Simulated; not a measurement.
**Geometry relaxation of C₂H₈AlClO (part 1 of 2)**

- system: C₂H₈AlClO
- method: RKS PBE0-D4/def2-SVP

The input holds or restrains some coordinates. Forces given for the steps count only the free coordinates. Figures and captions count atoms from 1; the log counts them from 0 in places.

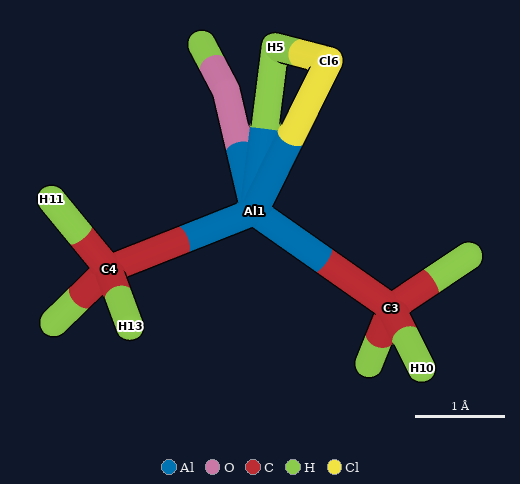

**Figure 1.** The input geometry (stick view, seen at a tilt; atoms are numbered from 1 in the order of the input). Sticks mark near contacts. Bond lengths as drawn: Al–C 1.99 Å, Al–Cl 2.31 Å, Al–H 1.88 Å, Al–O 1.77 Å, Cl–H 1.48 Å, C–H 1.09 to 1.10 Å and H–O 0.95 Å.

Summary:

- outcome: converged under the restraints of the input
- total energy: −23352.5712 eV
- mean-field energy: −23352.3429 eV
- dispersion energy: −0.2283 eV
- SCF solution under orbital rotations: stable
- largest force (length of the vector) at the end, held atoms and coordinates included: 1.972 eV/Å
- dipole moment: 2.40 D
- hardware: 8 threads of Arm Neoverse V2, 23 GiB of memory available, shared host
- wall time: 16 s (CPU time 1.7 min)
- peak memory: 0.29 GiB

The input:
```yaml
crystal:
  periodic: [false, false, false]
  atoms:
    - {symbol: Al, position_ang: [0.053700, 0.061500, 0.069400]}
    - {symbol: O, position_ang: [1.794600, 0.374800, 0.075700]}
    - {symbol: C, position_ang: [-0.385200, -1.766600, 0.733500]}
    - {symbol: C, position_ang: [-0.898100, 1.088700, -1.349900]}
    - {symbol: H, position_ang: [1.326100, 1.019900, 1.071700]}
    - {symbol: Cl, position_ang: [0.183700, 1.437900, 1.919000]}
    - {symbol: H, position_ang: [2.720800, 0.366900, -0.152600]}
    - {symbol: H, position_ang: [-0.166700, -2.537300, -0.010800]}
    - {symbol: H, position_ang: [0.149600, -2.059400, 1.643300]}
    - {symbol: H, position_ang: [-1.449500, -1.868200, 0.958100]}
    - {symbol: H, position_ang: [-0.585900, 2.134400, -1.441600]}
    - {symbol: H, position_ang: [-0.766400, 0.642000, -2.339200]}
    - {symbol: H, position_ang: [-1.976700, 1.105400, -1.176600]}
basis:
  gaussian: {orbitals: def2-SVP}
hamiltonian: {xc: pbe0, dispersion: d4}
relax: {f_tol: 0.04, max_steps: 150, escape_saddle: false, constraints: [{distance: [0, 5]}, {distance: [1, 4]}, {distance: [0, 1]}, {distance: [4, 5]}]}
```

Launch command:
```bash
dft run in.yaml --threads 8 --pin off --events-out ev --progress --plain --max-ram 19148MiB
```

Output:
```
Functional definition: PBE0
  name "PBE0"
  cite "Adamo & Barone, J. Chem. Phys. 110, 6158 (1999) doi:10.1063/1.478522"
  cite "Perdew, Burke & Ernzerhof, Phys. Rev. Lett. 77, 3865 (1996) doi:10.1103/PhysRevLett.77.3865"
  parent pbe
  parameter a = 0.25
  parameter kappa = 0.804
  parameter beta = 0.06672455060314922
  exchange = (1 - a)*pbe_x(kappa = kappa, mu = beta*pi^2/3) + a*exact_x
  correlation = pbe_c(beta = beta)
1243 factors; integrals over basis functions are off by at most 3.8e-4 eV
mean field evaluation 1: about -23340.2916 eV, gradient 7.3e1 eV
mean field evaluation 2: about -23334.0529 eV, gradient 8.9e1 eV
mean field evaluation 4: about -23352.0688 eV, gradient 3.2e0 eV
mean field evaluation 8: about -23352.1104 eV, gradient 9.6e-2 eV
mean field evaluation 16: about -23352.1104 eV, gradient 3.4e-5 eV
mean field -23352.11044255 eV, -858.1742301348 hartree, gradient 3.4e-5 eV, S^2 0.000000; 0 other end points of the search recorded, 0 dependent functions left out
the calculation of the forces begins
reference -23352.11047166 eV, -858.1742312046 hartree; 29, 29 occupied and 89, 89 virtual orbitals, 1243 factors
relax step   1: F+E_penalty+E_count = -23352.33565289 eV  Δ(F+E_penalty+E_count) = +0.000e0 eV  max|allowed force component| = 9.597e-1 eV/Å  Δτ_max = 0.0000 Å  (26 SCF iters, accepted)
  distance Al 0 - Cl 5 held at 2.309198 Å   reaction = -8.9346e-1 eV/Å
  distance O 1 - H 4 held at 1.275799 Å   reaction = +7.9487e-1 eV/Å
  distance Al 0 - O 1 held at 1.768878 Å   reaction = -1.2186e0 eV/Å
  distance H 4 - Cl 5 held at 1.482471 Å   reaction = -6.0834e-1 eV/Å
these checks for a lower state are left out or cut short: starts, cluster_reference, orbital_swaps, neighbouring_geometries, increment
1243 factors; integrals over basis functions are off by at most 3.9e-4 eV
mean field -23352.25116602 eV, -858.1794016268 hartree, gradient 6.7e-6 eV, S^2 0.000000; 0 other end points of the search recorded, 0 dependent functions left out
[... from here on the field's lines of each further geometry are left out, up to the last ...]
relax step   2: F+E_penalty+E_count = -23352.47816944 eV  Δ(F+E_penalty+E_count) = -1.425e-1 eV  max|allowed force component| = 2.707e-1 eV/Å  Δτ_max = 0.1066 Å  (28 SCF iters, accepted)
relax step   3: F+E_penalty+E_count = -23352.49909154 eV  Δ(F+E_penalty+E_count) = -2.092e-2 eV  max|allowed force component| = 1.827e-1 eV/Å  Δτ_max = 0.0516 Å  (27 SCF iters, accepted)
relax step   4: F+E_penalty+E_count = -23352.51305116 eV  Δ(F+E_penalty+E_count) = -1.396e-2 eV  max|allowed force component| = 3.546e-1 eV/Å  Δτ_max = 0.1909 Å  (27 SCF iters, accepted)
relax step   5: F+E_penalty+E_count = -23352.52611025 eV  Δ(F+E_penalty+E_count) = -1.306e-2 eV  max|allowed force component| = 3.148e-1 eV/Å  Δτ_max = 0.2000 Å  (28 SCF iters, accepted)
relax step   6: F+E_penalty+E_count = -23352.42930911 eV  Δ(F+E_penalty+E_count) = +9.680e-2 eV  max|allowed force component| = 2.670e0 eV/Å  Δτ_max = 0.1947 Å  (28 SCF iters, rejected (line search))
relax step   7: F+E_penalty+E_count = -23352.54653946 eV  Δ(F+E_penalty+E_count) = -2.043e-2 eV  max|allowed force component| = 1.215e-1 eV/Å  Δτ_max = 0.0970 Å  (28 SCF iters, accepted)
relax step   8: F+E_penalty+E_count = -23352.55955579 eV  Δ(F+E_penalty+E_count) = -1.302e-2 eV  max|allowed force component| = 1.305e-1 eV/Å  Δτ_max = 0.0998 Å  (28 SCF iters, accepted)
relax step   9: F+E_penalty+E_count = -23352.55616374 eV  Δ(F+E_penalty+E_count) = +3.392e-3 eV  max|allowed force component| = 9.045e-1 eV/Å  Δτ_max = 0.1461 Å  (29 SCF iters, rejected (line search))
relax step  10: F+E_penalty+E_count = -23352.56633769 eV  Δ(F+E_penalty+E_count) = -6.782e-3 eV  max|allowed force component| = 1.053e-1 eV/Å  Δτ_max = 0.0730 Å  (28 SCF iters, accepted)
relax step  11: F+E_penalty+E_count = -23352.56980705 eV  Δ(F+E_penalty+E_count) = -3.469e-3 eV  max|allowed force component| = 6.946e-2 eV/Å  Δτ_max = 0.0750 Å  (28 SCF iters, accepted)
the calculation of the forces begins
reference -23352.34285492 eV, -858.1827711319 hartree; 29, 29 occupied and 89, 89 virtual orbitals, 1243 factors
relax step  12: F+E_penalty+E_count = -23352.57112262 eV  Δ(F+E_penalty+E_count) = -1.316e-3 eV  max|allowed force component| = 7.190e-3 eV/Å  Δτ_max = 0.0462 Å  (27 SCF iters, accepted)
  distance Al 0 - Cl 5 held at 2.309198 Å   reaction = -6.6989e-1 eV/Å
  distance O 1 - H 4 held at 1.275799 Å   reaction = +4.8824e-1 eV/Å
  distance Al 0 - O 1 held at 1.768878 Å   reaction = -1.7188e0 eV/Å
  distance H 4 - Cl 5 held at 1.482471 Å   reaction = -1.0004e0 eV/Å
1243 factors; integrals over basis functions are off by at most 3.9e-4 eV
mean field evaluation 96: about -23340.6871 eV, gradient 7.3e1 eV
```

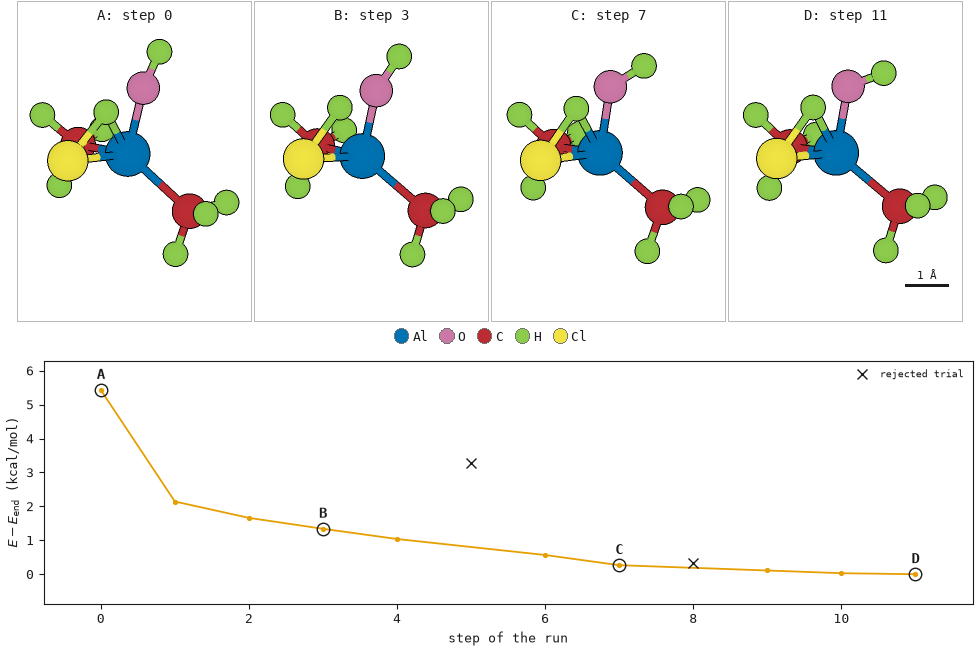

**Figure 2.** Frames of the restrained relaxation (ball-and-stick view, seen at a tilt) above the curves, on which the letters mark them (the first geometry is step 0 here and step 1 in the log).

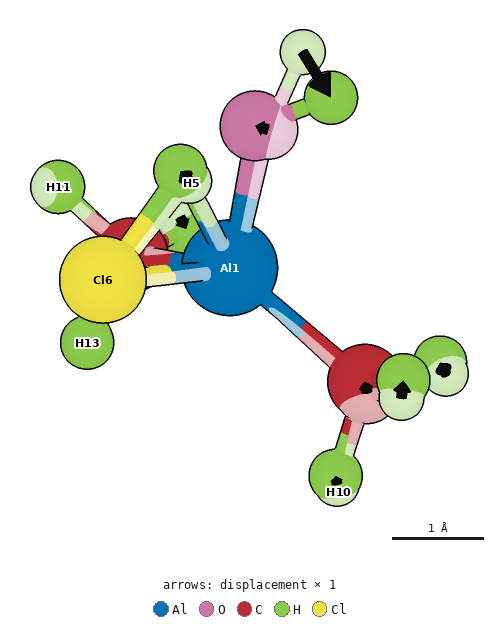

**Figure 3.** Start (faint) and end (solid) with the displacements as black arrows, at true length (ball-and-stick view, seen at a tilt). The two geometries are laid on each other by the best rigid fit. The largest move after the best rigid fit is that of H7, 0.61 Å. Largest moves by element: H 0.61 Å, O 0.15 Å, C 0.13 Å, Cl 0.07 Å, Al 0.06 Å. Distances before and after: Al1–H5 1.882 → 2.019 Å, Al1–C4 1.994 → 1.949 Å, Al1–C3 1.994 → 1.957 Å, C3–H10 1.092 → 1.103 Å. Among the angles that change: Al1–O2–H7 162.4° → 126.1°, Al1–Cl6–H5 54.4° → 59.7°, Al1–H5–Cl6 85.8° → 81.0°. The energy falls by 5.43 kcal/mol in 11 geometry steps. The largest force component goes from 0.96 to 0.0072 eV/Å. The line search rejected the trial steps at points 5, 8 (counted from 0) and went back. (Atoms are counted from 1 in the order of the input.)

```
mean field -23352.34282618 eV, -858.1827700757 hartree, gradient 5.5e-6 eV, S^2 0.000000; 1 other end points of the search recorded, 0 dependent functions left out
the calculation of the forces begins
reference -23352.34285492 eV, -858.1827711319 hartree; 29, 29 occupied and 89, 89 virtual orbitals, 1243 factors
Total energy: -23352.57115136 eV, -858.1911608711 hartree
Atom 0 at     0.048060     0.123622     0.053970 Å, force    -1.722009    -0.789917    -0.547835 eV/Å
Atom 1 at     1.770614     0.525593     0.066420 Å, force     1.536640     0.633171     0.413088 eV/Å
Atom 2 at    -0.315987    -1.706663     0.644065 Å, force    -0.002187    -0.005464    -0.004987 eV/Å
Atom 3 at    -0.945800     1.051718    -1.342917 Å, force    -0.003264     0.000183     0.007190 eV/Å
Atom 4 at     1.418016     1.156472     1.117767 Å, force     0.954115    -0.472634    -0.930697 eV/Å
Atom 5 at     0.207700     1.497982     1.902766 Å, force    -0.769777     0.634710     1.061812 eV/Å
Atom 6 at     2.497264    -0.095896     0.177794 Å, force     0.000175    -0.003594     0.004055 eV/Å
Atom 7 at    -0.136572    -2.441941    -0.159866 Å, force     0.000834    -0.000251    -0.000537 eV/Å
Atom 8 at     0.295383    -2.011543     1.509746 Å, force     0.000880     0.002219     0.001048 eV/Å
Atom 9 at    -1.372278    -1.822864     0.940922 Å, force     0.003848     0.001381    -0.001755 eV/Å
Atom 10 at    -0.587706     2.083841    -1.487622 Å, force     0.001521     0.000771    -0.000665 eV/Å
Atom 11 at    -0.856355     0.533574    -2.313356 Å, force     0.000613    -0.000307     0.000996 eV/Å
Atom 12 at    -2.022340     1.106108    -1.109690 Å, force    -0.001388    -0.000268    -0.001713 eV/Å
Dipole moment:     0.451440    -0.211744    -0.011460 e Å
```

Trajectory as extended XYZ (Å, eV, eV/Å), 12 frames, from step=1 to step=12:
```
13
Properties=species:S:1:pos:R:3:forces:R:3 step=1 energy=-23352.33565
Al    0.0537    0.0615    0.0694   -1.7779  -1.0989  -1.0661
O     1.7946    0.3748    0.0757    0.3092   0.6459   0.7959
C    -0.3852   -1.7666    0.7335    0.0910   0.6133  -0.2733
C    -0.8981    1.0887   -1.3499    0.2764  -0.4084   0.4679
H     1.3261    1.0199    1.0717    1.7203  -0.0006  -0.4172
Cl    0.1837    1.4379    1.9190   -0.4929   0.3922   0.6566
H     2.7208    0.3669   -0.1526    0.0221  -0.0383  -0.0535
H    -0.1667   -2.5373   -0.0108    0.1071  -0.2043  -0.3194
H     0.1496   -2.0594    1.6433    0.2130   0.1126   0.1986
H    -1.4495   -1.8682    0.9581   -0.3948   0.0387   0.0642
H    -0.5859    2.1344   -1.4416    0.2031   0.2014   0.1272
H    -0.7664    0.6420   -2.3392    0.1006  -0.2211  -0.3110
H    -1.9767    1.1054   -1.1766   -0.3773  -0.0327   0.1301
13
Properties=species:S:1:pos:R:3:forces:R:3 step=2 energy=-23352.47817
Al    0.0498    0.0615    0.0711   -1.5246  -0.8578  -0.7989
O     1.7864    0.3964    0.1059    0.9721   0.7684   0.8091
C    -0.4108   -1.7452    0.6916    0.0812   0.2038  -0.0378
C    -0.9097    1.0372   -1.3389    0.1327  -0.0755   0.1627
H     1.4065    1.0703    1.1204    1.1248  -0.3956  -0.8158
Cl    0.2117    1.4403    1.9163   -0.6449   0.5383   0.8940
H     2.7103    0.3769   -0.1398   -0.0919  -0.1316  -0.1550
H    -0.1926   -2.5126   -0.0683    0.0179  -0.0346  -0.0543
H     0.1565   -2.0110    1.5974    0.0172  -0.0273   0.0313
H    -1.4805   -1.8370    0.9362   -0.0556   0.0167   0.0076
H    -0.5609    2.0793   -1.4102    0.0054   0.0415  -0.0179
H    -0.7724    0.5770   -2.3305    0.0182  -0.0382  -0.0523
H    -1.9944    1.0669   -1.1514   -0.0525  -0.0082   0.0272
```
